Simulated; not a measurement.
Single-point calculation, with input and output: Tl

- system: Tl (2 atoms in the cell)
- method: DFT PBE, scalar-relativistic, plane waves, PAW, no spin polarisation

The structure derives from an entry of the Crystallography Open Database. It belongs to a series of runs on one base structure; here: atom 1 (Tl) moved by (-0.300, -0.150) A along x and y. Figures and captions count atoms from 1; the log counts them from 0 in places.

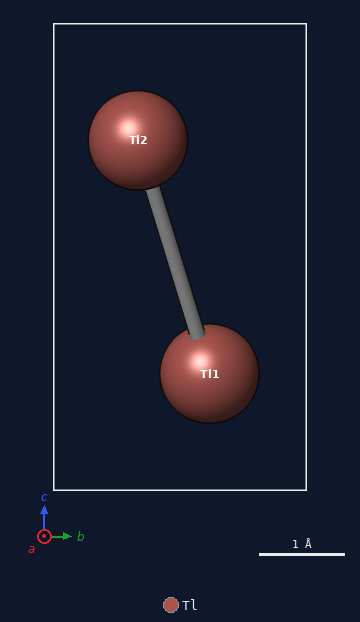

*The structure (ball-and-stick view of the cell of the calculation, along the a axis; atoms are numbered from 1 in the order of the input). An atom can appear more than once, as a periodic image.*

### Input file
```yaml
crystal:
  lattice:
    - [3.4559983565, 0.0, 0.0]
    - [-1.7279991783, 2.9929823722, 0.0]
    - [0.0, 0.0, 5.525]
  atoms:
    - { symbol: Tl, position: [0.2214691191, 0.616549432, 0.25] }
    - { symbol: Tl, position: [0.6666666667, 0.3333333333, 0.75] }
basis:
  ecutwfc: 420
kpoints:
  mp_grid: { grid: [18, 18, 10] }
hamiltonian:
  xc: pbe
scf:
  occupations: { method: gaussian, width: 0.15 }
output:
  forces: true
  stress: true
  eigenvalues: true
```

Hardware: 1 thread of Intel Xeon @ 2.50GHz (Skylake/Cascade Lake), 192 GiB of memory available, shared host.

Run as:
```bash
dft run input.yaml --threads 1 --pin off --max-ram 2560MiB --backend cpu --events-out ev --progress --plain --runs-dir out
```

### Output
```
Engine: dft, x86_64-unknown-linux-gnu
Pseudopotentials: kind: paw
Pseudopotential: Tl, paw, valence charge 13, recommended cutoff 420 eV (normal), Tl.paw
Functional definition: PBE
  parameter kappa = 0.804
  parameter beta = 0.06672455060314922
  exchange = pbe_x(kappa = kappa, mu = beta*pi^2/3)
  correlation = pbe_c(beta = beta)
Crystal: 2 atoms, lattice volume = 57.149 Å³
Basis set: ecut = 420 eV, 1105 PW (Γ), exchange–correlation on 48×48×80 points (8 copies of the dense FFT grid, shifted against one another)
Bands: 17, of which v1, the nominal top of the filled ones, is band 13 counted from 1 (12 counted from 0)
Symmetry: 4 space group operations
Space group: P21/m (ITA 11), of the structure as read, at distance tolerance 3.9e-5 Å
k-points: 984 of 3240
Non-local potential: Tl, projectors of the file, l = 0: 2, l = 1: 2, l = 2: 2, l = 3: 1
PAW form: soft (Blöchl's): semilocal exchange-correlation on the pseudo side does not see the compensation charge
PAW one-centre angular grid: Tl, 590 points (default); XC on 64 Gauss nodes
Initial density: superposition of atomic densities (neutral atoms: chi_scale 0, normalization atom), corrected by the library's trained network
Initial wavefunctions: pseudopotential atomic-orbital guess
Functional: x = pbe(κ = 0.804, μ = 0.2195149727645171), c = pbe(β = 0.06672455060314922)
SCF iter   1: F=—  HF=-22888.234579 eV  |F-HF|=—  |Δ(HF+E_count)|=         —  Δρ=8.10e-4  dr2=4.78e-4  ethr=1.77e-3  ⟨swp⟩=5.4  Hψ=79848  notcnv=0
preconditioner: auto → Kerker (q_TF=auto, 2.393 Å⁻¹)  [metal: Δε(μ)=0.001 eV  Ē_g=13.780 eV  σ=0.150 eV  W_gap=0.00  n_scr=22 (ndim 8)  ℏωp=25.0 eV  f_vac=0.000  D(μ)=0.86/eV (n_scr^D=2)]
SCF iter   2: F=—  HF=-22888.232902 eV  |F-HF|=—  |Δ(HF+E_count)|=   1.68e-3  Δρ=4.92e-4  dr2=1.86e-4  ethr=1.84e-6  ⟨swp⟩=2.0  Hψ=34723  notcnv=0
SCF iter   3: F=—  HF=-22888.232907 eV  |F-HF|=—  |Δ(HF+E_count)|=   5.14e-6  Δρ=1.63e-4  dr2=2.20e-5  ethr=7.14e-7  ⟨swp⟩=2.5  Hψ=27760  notcnv=0
SCF iter   4: F=—  HF=-22888.232907 eV  |F-HF|=—  |Δ(HF+E_count)|=   4.38e-7  Δρ=4.38e-5  dr2=8.33e-7  ethr=8.47e-8  ⟨swp⟩=2.9  Hψ=29629  notcnv=0
iter 5 did not close the SCF: its close was put off for the readings that it lacked (scf_convergence_deferred on its scf_iter line)
SCF iter   5: F=-22888.232907 eV  HF=-22888.232907 eV  |F-HF|=5.70e-8  |Δ(HF+E_count)|=   5.28e-7  Δρ=1.14e-5  dr2=6.48e-8  ethr=3.20e-9  ⟨swp⟩=3.0  Hψ=29581  notcnv=0
SCF iter   6: F=-22888.232907 eV  HF=-22888.232907 eV  |F-HF|=6.73e-10  |Δ(HF+E_count)|=   6.38e-8  Δρ=2.23e-6  dr2=3.70e-9  ethr=2.49e-10  ⟨swp⟩=2.8  Hψ=59588  notcnv=0
SCF 1 converged in 6 iterations: F = -22888.232907 eV  dr2 = 3.70e-9
  greatest PAW one-centre occupation: 0.962 electrons in one spin orbital (limit 2), on the Tl atom at site 1 (counted from 0), in its partial waves of l = 2
```

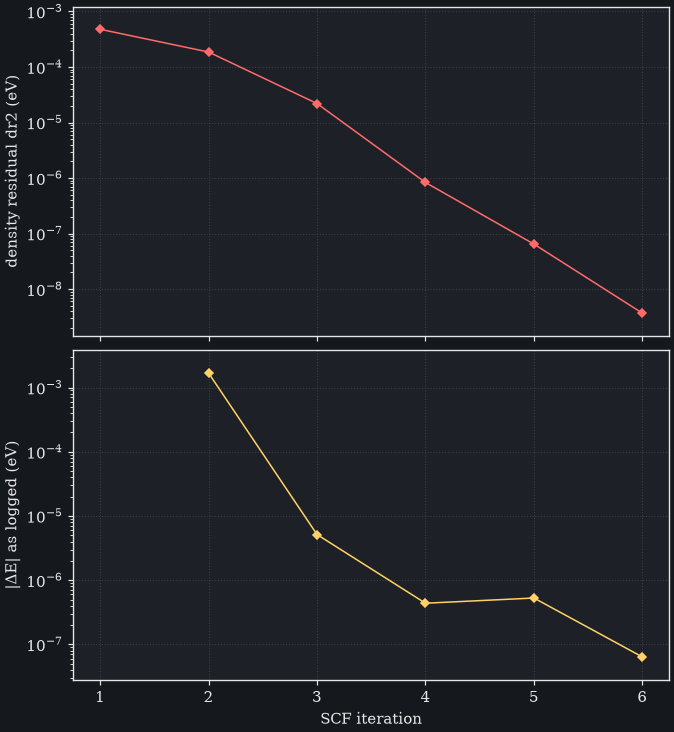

*Convergence of the self-consistent field: density residual dr2 and size of the energy change against the SCF iteration.*

The residual falls at every step.

```
SCF converged after 6 iterations
Free energy (F): -22888.232907 eV
Harris-Foulkes:  -22888.232907 eV  (|F-HF|=6.73e-10)
Internal energy: -22888.223203 eV  (E = F + TS)
E sigma→0 (E₀):  -22888.228055 eV
Entropy (-TS):   -0.009704 eV (-4.852 meV/atom)
Fermi energy:    10.455801 eV
--- Per-component energies (eV) ---
  E_band       = 16.134623
  E_kinetic    = 667.975212
  E_local      = -1750.735597  (includes V_loc(G=0)·N_el)
  E_nonlocal   = 634.273039
  E_hartree    = 647.429725
  E_xc         = -461.968096
  E_vxc        = -284.976611  (∫ρ·V_xc dr)
  E_paw        = -20328.166265  (= ΣΔE_a)
  E_vpaw       = -545.259163  (= ΣTr[D̂ρ^β])
  E_aug_tail   = 0.000066  (compensation charges beyond the density's cutoff)
  E_ewald      = -2297.031287
  E_smearing   = -0.009704  (= −TS)
  E_closure    = -0.000000  (closes the sum)
  Σ components = -22888.232907   (vs F -22888.232907, Δ=0.00e0)
--- Forces (eV/Å), atoms counted from 1 ---
  atom   1  Tl     0.13934491     0.07689170     0.00000000
  atom   2  Tl    -0.13934491    -0.07689170     0.00000000
  max |Σ_I F_I| component: 0.00e0 eV/Å
--- Stress (GPa, compression-positive) ---
        3.542107       0.680998       0.000000
        0.680998       2.892346       0.000000
        0.000000       0.000000       3.852026
  P = ⅓ Tr σ = 3.4288 GPa (34.288 kbar)
--- Band table (eV; the first three rows and the last of 984) ---
  k-point 0: bands = ["-1.3985", "-1.2549", "-1.1423", "-1.1339", "-1.1285", "-1.1141", "-1.0411", "-0.9106", "-0.8158", "-0.6173", "0.3725", "5.3439", "7.5746", "18.0373", "19.0146", "19.7012", "20.4617"]
  k-point 1: bands = ["-1.3933", "-1.2552", "-1.1676", "-1.1432", "-1.1218", "-1.0878", "-1.0464", "-0.8988", "-0.8105", "-0.6262", "0.4268", "4.8787", "8.1486", "18.1005", "19.0298", "19.6845", "20.4269"]
  k-point 2: bands = ["-1.3786", "-1.2579", "-1.1834", "-1.1622", "-1.1408", "-1.0619", "-1.0291", "-0.8704", "-0.7985", "-0.6526", "0.5929", "4.0420", "9.3112", "18.2862", "18.9856", "19.0747", "19.6354"]
  k-point 983: bands = ["-1.3833", "-1.3833", "-1.3650", "-1.3650", "-0.9485", "-0.9485", "-0.6891", "-0.6891", "-0.6512", "-0.6512", "5.5866", "5.5866", "8.3240", "8.3240", "15.7488", "15.7488", "16.7625"]
```

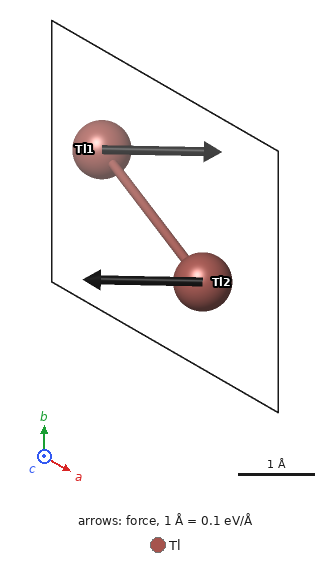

*Forces on the atoms as black arrows (ball-and-stick view of the cell of the calculation, along the c axis; atoms are numbered from 1 in the order of the input).*

The largest act on Tl1, Tl2 (0.16 eV/Å). The geometry is not a stationary point of this energy.

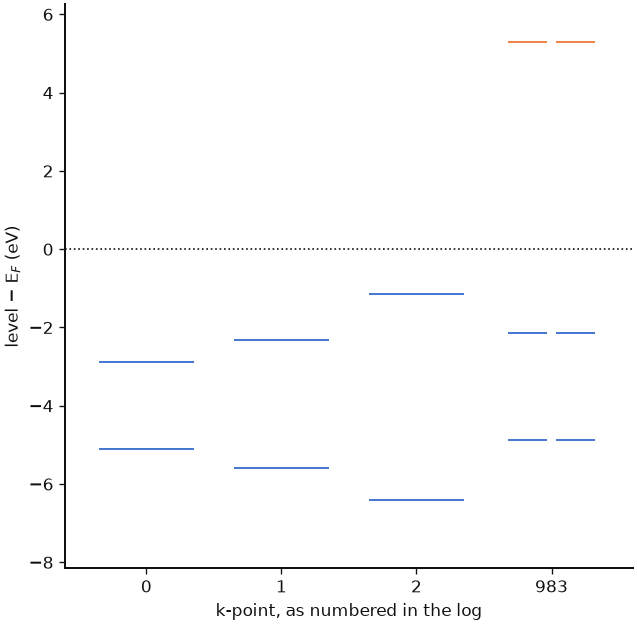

*Kohn–Sham levels near the Fermi level (dotted) at the few k-points that the log prints; levels within 0.02 eV of each other stand side by side.*

The system is metallic on the full mesh.

### Key numbers

| quantity | value |
| --- | --- |
| outcome | converged |
| space group (tolerance 0.01 Å) | P2₁/m (11) |
| electrons treated | 26 |
| free energy | −22888.2329 eV |
| Fermi energy | 10.456 eV |
| gap on the k-point mesh | none (metallic) |
| pressure | 3.43 GPa |
| largest force (length of the vector) | 0.159 eV/Å |
| wall time | 52 s |
| peak memory | 0.98 GiB |

Spin–orbit coupling is left out, which matters for Tl.
